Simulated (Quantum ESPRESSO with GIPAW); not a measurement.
# Strain and the 15N shielding in Si3N4

GIPAW runs (PBEsol, plane-wave PAW from pslibrary 1.0.0 recipes, cutoffs 55 and 340 Ry, one 3×3×7 mesh for all shielding runs; Quantum ESPRESSO with GIPAW, a patched development version; no spin-orbit coupling, no macroscopic shape term) on Si3N4, space group P6_3/m before straining. The cell below is strained equally along all axes, and the atoms are relaxed in pw.x at each strain, zero included.

```
CELL_PARAMETERS angstrom
7.60440 0.00000 0.00000
-3.80220 6.58560 0.00000
0.00000 0.00000 2.90630
ATOMIC_POSITIONS crystal
Si 0.17344 0.40636 0.75000
Si 0.40636 0.23293 0.25000
Si 0.23293 0.82656 0.75000
Si 0.82656 0.59364 0.25000
Si 0.59364 0.76707 0.75000
Si 0.76707 0.17344 0.25000
N 0.33333 0.66667 0.75000
N 0.66667 0.33333 0.25000
N 0.32986 0.30066 0.75000
N 0.30066 0.97080 0.25000
N 0.97080 0.67014 0.75000
N 0.67014 0.69934 0.25000
N 0.69934 0.02920 0.75000
N 0.02920 0.32986 0.25000
```

The cell is an entry of the Crystallography Open Database; it need not be the form that is stable at ambient conditions.

The bonds are those of N(1) (atom 7; bound to Si3). One row is withheld.

```tsv
strain (%)	mean bond (Å)	σ_iso Si (ppm)	σ_iso N(1) (ppm)	σ_iso N(2) (ppm)	span N(1) (ppm)
-2	1.6968	376.75	119.27	139.85	40.3
-1.5	1.7048	?	?	?	?
-1	1.7129	375.46	116.08	136.41	40.5
0	1.7291	374.01	112.21	132.51	40.7
+0.5	1.7373	373.21	109.99	130.39	40.9
+1	1.7455	372.36	107.63	128.13	41.1
+2	1.7620	370.50	102.37	123.23	41.7
```

**Task.** Fit σ_iso of N(1) against strain, judge whether a straight line is enough, and predict the withheld row at -1.5 %.

1. With n = 6: Σx = 0.500, Σy = 667.55, Σx² = 10.2500, Σxy = 12.745.

2. Slope b = (nΣxy − ΣxΣy)/(nΣx² − (Σx)²) = -4.20 ppm per %, intercept a = (Σy − bΣx)/n = 111.61 ppm.

3. Residuals (run less line), in the order of the table: -0.74, +0.27, +0.60, +0.48, +0.22, -0.84 ppm. They bend in one sense; the largest is 5.0 % of the range of σ, so a quadratic term is needed: σ = 112.20 − 4.226 x − 0.345 x², with residuals of 0.01 ppm or less.

4. At -1.5 % (inside the fitted range) the line gives 117.91 ppm and the parabola 117.76 ppm.

5. The run gives:

```tsv
strain (%)	mean bond (Å)	σ_iso Si (ppm)	σ_iso N(1) (ppm)	σ_iso N(2) (ppm)	span N(1) (ppm)
-1.5	1.7048	376.13	117.76	138.19	40.4
```

Prediction less run: the line misses by +0.15 ppm, the parabola hits it to the digits shown. By the parabola, a strain of +1 % changes σ of N(1) by -4.57 ppm and one of −1 % by +3.88 ppm; the mean slope is -4.20 ppm per %, or 2.6 ppm for 0.01 Å of mean bond length. The shift moves the opposite way, scaled by the slope of a reference line. Over the table σ of Si goes from 376.75 to 370.50 ppm. Over the table σ of N(2) goes from 139.85 to 123.23 ppm. Zero strain is the database's lattice with relaxed atoms, not this functional's rest cell, and neither cutoff nor mesh was tested for the slopes. The omitted shape term, common to all sites, changes with strain too. This build of gipaw.x prints that it is not audited and that its numbers are no references by themselves. The relaxations ran on cheaper settings and stop at small residual forces, which adds noise that small residuals can't be told from.

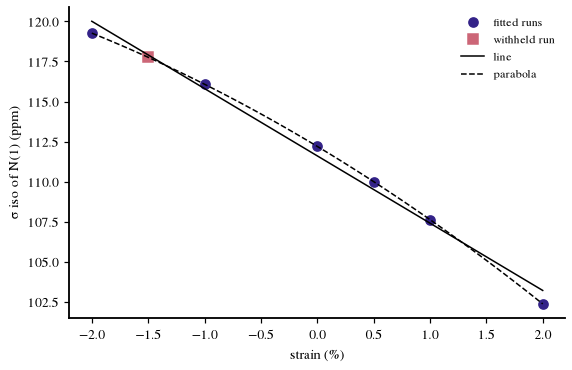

σ_iso of N(1) against strain.

Wall times in the study that this comes from, which may hold more runs than are used here (PBEsol, Si3N4, 14 atoms), all on 8 MPI ranks of Arm Neoverse V2, shared host:

| program | run | k-mesh | cutoff | runs | wall time |
| --- | --- | --- | --- | --- | --- |
| Quantum ESPRESSO's pw.x | SCF | 3×3×7 | 55 Ry | 8 | 24 to 30 s each |
| Quantum ESPRESSO's pw.x | relaxation of atoms | 3×3×6 | 50 Ry | 1 | 86 s |
| Quantum ESPRESSO's gipaw.x | NMR shieldings | 3×3×7 | 55 Ry | 7 | 3.3 to 3.9 min each |
| Quantum ESPRESSO's pw.x | relaxation of atoms | 3×3×7 | 50 Ry | 6 | 75 s to 1.7 min each |

Each time is that of one step. Some steps read the files of earlier runs, which need not all be listed here.

[Banner, clock, file and message-heading lines were taken out of the pw.x and gipaw.x logs.]

[Logs are printed without paths, hosts, clocks, repeated set-up lines and the standing remarks that a program may print on its own settings, such as how far it seeks lower states.]

[Hosts, paths, dates, database ids (printed as entryN), source tags and the programs' standing remarks are cut or masked in the printed files.]

[This study's Quantum ESPRESSO runs used a patched development version (8.0dev).]
